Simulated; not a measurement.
# Where the states of TlF monolayer lie

TlF monolayer; a = 5.185 Å and b = 5.192 Å in the plane. An LDA calculation by the program (a plane-wave cutoff of 420 eV and 6 × 6 × 1 k-points). The curves are smoothed (Gaussian, σ = 0.17 eV). Zero is the top of the valence band.

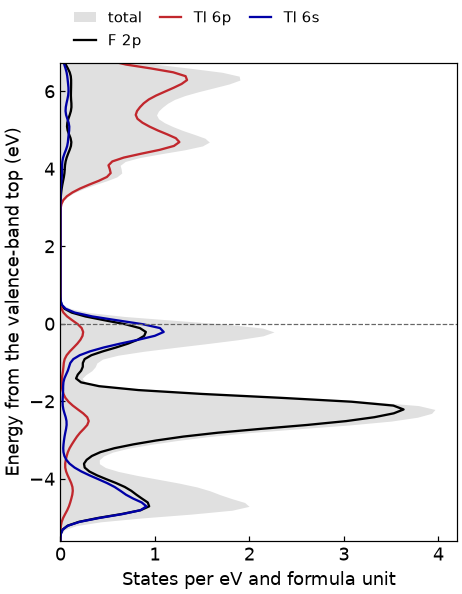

## Read from the plot

1. What are the lowest empty states made of?
2. What are the highest filled states made of?
3. Where in the plot is the highest peak of filled states, and what makes it?

## Answers

1. Mainly Tl 6p (81 %), counted over 1.5 eV from the edge.
2. A mix of Tl 6s (45 %), F 2p (43 %) and Tl 6p (11 %), counted over the uppermost 1 eV.
3. Near −2.2 eV; nearly all F 2p (92 %).

LDA as a rule gives too small a gap. Spin–orbit coupling is left out. It splits the 6p states of Tl by over 1 eV, which narrows such gaps, often by several tenths of an eV.

Measured cost: 21 s on 4 threads of AMD EPYC 9R14 (Zen 4), shared host (SCF, states at listed k-points, fields at the nuclei and DOS, LDA, TlF, 8 atoms, k-mesh 6×6×1, cutoff 420 eV).
